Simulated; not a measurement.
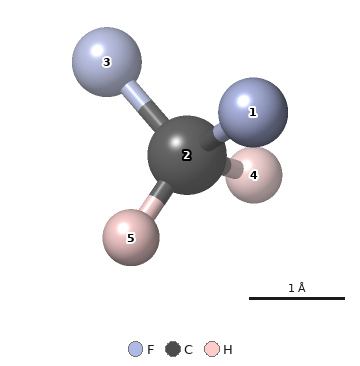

Figure 1. The input geometry (ball-and-stick view, seen at a tilt; atoms are numbered from 1 in the order of the input).

Run report: CH₂F₂, geometry relaxation

System: CH₂F₂.
Method: RKS PBE0-D4/def2-TZVP.

Figures and captions count atoms from 1; the log counts them from 0 in places.

Input file:
```yaml
crystal:
  periodic: [false, false, false]
  atoms:
    - {symbol: F, position_ang: [0.999062, -0.741689, 0.934814]}
    - {symbol: C, position_ang: [-0.119422, -0.041294, 1.238875]}
    - {symbol: F, position_ang: [0.091305, 1.256123, 0.912695]}
    - {symbol: H, position_ang: [-0.946401, -0.423710, 0.636388]}
    - {symbol: H, position_ang: [-0.291906, -0.107717, 2.316044]}
basis:
  gaussian: {orbitals: def2-TZVP}
hamiltonian: {xc: pbe0, dispersion: d4}
relax: {f_tol: 0.005, max_steps: 200}
```

Machine: 4 threads of INTEL XEON PLATINUM @ 2.10GHz, 23 GiB of memory available, shared host.

Launched with:
```bash
dft run in.yaml --threads 4 --pin off --events-out ev --progress --plain --max-ram 9574MiB
```

Output:
```
Functional definition: PBE0
  name "PBE0"
  cite "Adamo & Barone, J. Chem. Phys. 110, 6158 (1999) doi:10.1063/1.478522"
  cite "Perdew, Burke & Ernzerhof, Phys. Rev. Lett. 77, 3865 (1996) doi:10.1103/PhysRevLett.77.3865"
  parent pbe
  parameter a = 0.25
  parameter kappa = 0.804
  parameter beta = 0.06672455060314922
  exchange = (1 - a)*pbe_x(kappa = kappa, mu = beta*pi^2/3) + a*exact_x
  correlation = pbe_c(beta = beta)
580 factors; their error is unknown
mean field evaluation 1: about -6498.4032 eV, gradient 2.8e1 eV
mean field evaluation 2: about -6498.2336 eV, gradient 3.2e1 eV
mean field evaluation 4: about -6499.5393 eV, gradient 1.2e0 eV
mean field evaluation 8: about -6499.5587 eV, gradient 3.2e-1 eV
mean field evaluation 16: about -6499.5588 eV, gradient 6.9e-6 eV
mean field -6499.55878119 eV, -238.8543796496 hartree, gradient 6.9e-6 eV, S^2 0.000000; 0 other end points of the search recorded, 0 dependent functions left out
the calculation of the forces begins
reference -6499.55879744 eV, -238.8543802466 hartree; 13, 13 occupied and 92, 92 virtual orbitals, 580 factors
relax step   1: F+E_penalty+E_count = -6499.58840180 eV  Δ(F+E_penalty+E_count) = +0.000e0 eV  max|allowed force component| = 2.253e-1 eV/Å  Δτ_max = 0.0000 Å  (24 SCF iters, accepted)
these checks for a lower state are left out or cut short: starts, cluster_reference, orbital_swaps, neighbouring_geometries, increment
580 factors; their error is unknown
mean field -6499.55942336 eV, -238.8544032490 hartree, gradient 1.8e-5 eV, S^2 0.000000; 0 other end points of the search recorded, 0 dependent functions left out
the calculation of the forces begins
reference -6499.55943963 eV, -238.8544038469 hartree; 13, 13 occupied and 92, 92 virtual orbitals, 580 factors
relax step   2: F+E_penalty+E_count = -6499.58904614 eV  Δ(F+E_penalty+E_count) = -6.443e-4 eV  max|allowed force component| = 9.503e-2 eV/Å  Δτ_max = 0.0031 Å  (29 SCF iters, accepted)
these checks for a lower state are left out or cut short: starts, cluster_reference, orbital_swaps, neighbouring_geometries, increment
580 factors; their error is unknown
mean field -6499.55954660 eV, -238.8544077778 hartree, gradient 1.8e-5 eV, S^2 0.000000; 0 other end points of the search recorded, 0 dependent functions left out
the calculation of the forces begins
reference -6499.55956289 eV, -238.8544083765 hartree; 13, 13 occupied and 92, 92 virtual orbitals, 580 factors
relax step   3: F+E_penalty+E_count = -6499.58917238 eV  Δ(F+E_penalty+E_count) = -1.262e-4 eV  max|allowed force component| = 1.033e-2 eV/Å  Δτ_max = 0.0016 Å  (29 SCF iters, accepted)
these checks for a lower state are left out or cut short: starts, cluster_reference, orbital_swaps, neighbouring_geometries, increment
580 factors; their error is unknown
mean field evaluation 32: about -6499.5424 eV, gradient 8.6e-5 eV
mean field -6499.55955022 eV, -238.8544079109 hartree, gradient 1.8e-5 eV, S^2 0.000000; 0 other end points of the search recorded, 0 dependent functions left out
the calculation of the forces begins
reference -6499.55956651 eV, -238.8544085096 hartree; 13, 13 occupied and 92, 92 virtual orbitals, 580 factors
relax step   4: F+E_penalty+E_count = -6499.58917611 eV  Δ(F+E_penalty+E_count) = -3.721e-6 eV  max|allowed force component| = 7.366e-4 eV/Å  Δτ_max = 0.0003 Å  (29 SCF iters, accepted)
```

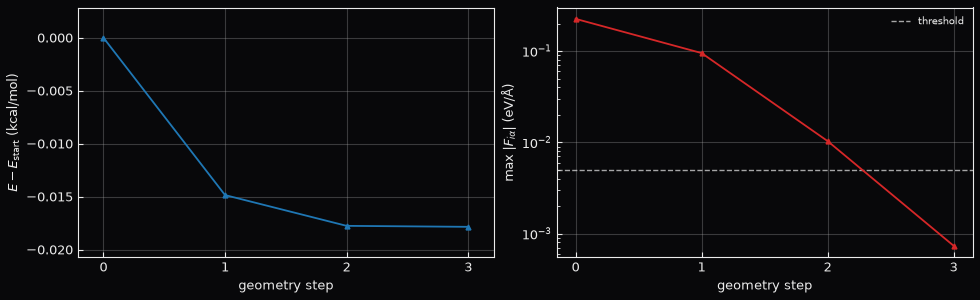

Figure 2. Progress of the relaxation, step by step (the first geometry is step 0 here and step 1 in the log). The energy falls by 0.02 kcal/mol in 3 geometry steps. The largest force component goes from 0.23 to 0.00074 eV/Å. The largest move after the best rigid fit is that of C2, 0.005 Å. By element the largest moves are C 0.005 Å, H 0.004 Å, F 0.001 Å. (Atoms are counted from 1 in the order of the input.)

```
580 factors; their error is unknown
mean field -6499.55955022 eV, -238.8544079109 hartree, gradient 1.8e-5 eV, S^2 0.000000; 1 other end points of the search recorded, 0 dependent functions left out
the calculation of the forces begins
reference -6499.55956651 eV, -238.8544085096 hartree; 13, 13 occupied and 92, 92 virtual orbitals, 580 factors
Total energy: -6499.58919240 eV, -238.8554972408 hartree
Atom 0 at     0.998610    -0.742337     0.935164 Å, force     0.000472     0.000332    -0.000245 eV/Å
Atom 1 at    -0.115409    -0.039475     1.237141 Å, force     0.000214     0.000112    -0.000097 eV/Å
Atom 2 at     0.090517     1.256207     0.913033 Å, force     0.000571     0.000139    -0.000248 eV/Å
Atom 3 at    -0.946784    -0.423846     0.639799 Å, force    -0.000737    -0.000344     0.000028 eV/Å
Atom 4 at    -0.294296    -0.108836     2.313679 Å, force    -0.000520    -0.000240     0.000562 eV/Å
Dipole moment:    -0.323758    -0.145408     0.153567 e Å
```

Trajectory as extended XYZ (Å, eV, eV/Å), 4 frames, from step=1 to step=4:
```
5
Properties=species:S:1:pos:R:3:forces:R:3 step=1 energy=-6499.58840
F     0.9991   -0.7417    0.9348   -0.0927   0.0124   0.0331
C    -0.1194   -0.0413    1.2389    0.2253   0.1022  -0.0869
F     0.0913    1.2561    0.9127   -0.0520  -0.0781   0.0342
H    -0.9464   -0.4237    0.6364   -0.0405  -0.0182   0.0218
H    -0.2919   -0.1077    2.3160   -0.0400  -0.0183  -0.0021
5
Properties=species:S:1:pos:R:3:forces:R:3 step=2 energy=-6499.58905
F     0.9990   -0.7428    0.9351   -0.0486   0.0219   0.0148
C    -0.1168   -0.0401    1.2378    0.0950   0.0433  -0.0394
F     0.0905    1.2568    0.9129   -0.0156  -0.0512   0.0156
H    -0.9465   -0.4237    0.6388   -0.0179  -0.0081   0.0025
H    -0.2935   -0.1085    2.3143   -0.0130  -0.0059   0.0065
5
Properties=species:S:1:pos:R:3:forces:R:3 step=3 energy=-6499.58917
F     0.9984   -0.7423    0.9352    0.0094  -0.0050  -0.0028
C    -0.1154   -0.0395    1.2372   -0.0054  -0.0024   0.0026
F     0.0904    1.2560    0.9131    0.0025   0.0103  -0.0030
H    -0.9467   -0.4238    0.6396   -0.0030  -0.0014   0.0020
H    -0.2941   -0.1087    2.3137   -0.0035  -0.0016   0.0012
5
Properties=species:S:1:pos:R:3:forces:R:3 step=4 energy=-6499.58918
F     0.9986   -0.7423    0.9352    0.0005   0.0003  -0.0002
C    -0.1154   -0.0395    1.2371    0.0002   0.0001  -0.0001
F     0.0905    1.2562    0.9130    0.0006   0.0001  -0.0002
H    -0.9468   -0.4238    0.6398   -0.0007  -0.0003   0.0000
H    -0.2943   -0.1088    2.3137   -0.0005  -0.0002   0.0006
```

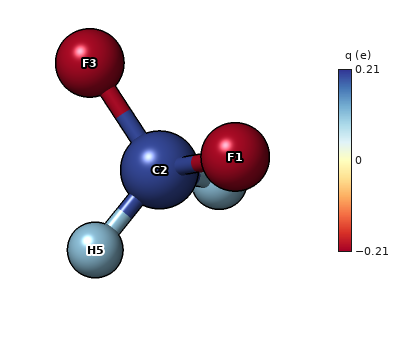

Figure 3. Mulliken charges, as the colour of each atom (ball-and-stick view, seen at a tilt; atoms are numbered from 1 in the order of the input; Mulliken charges depend strongly on the basis). By element: F −0.20, C +0.19 and H +0.10 e.

Results in brief:

- outcome: converged
- total energy: −6499.5892 eV
- mean-field energy: −6499.5596 eV
- dispersion energy: −0.0296 eV
- SCF solution under orbital rotations: stable
- largest force (length of the vector) at the end: 0.001 eV/Å
- dipole moment: 1.86 D
- wall time: 1.9 s (CPU time 6 s)
- peak memory: 0.46 GiB

Hardware: 4 threads of Intel Xeon Platinum 8581C. The machine was shared, and the program was a development build.
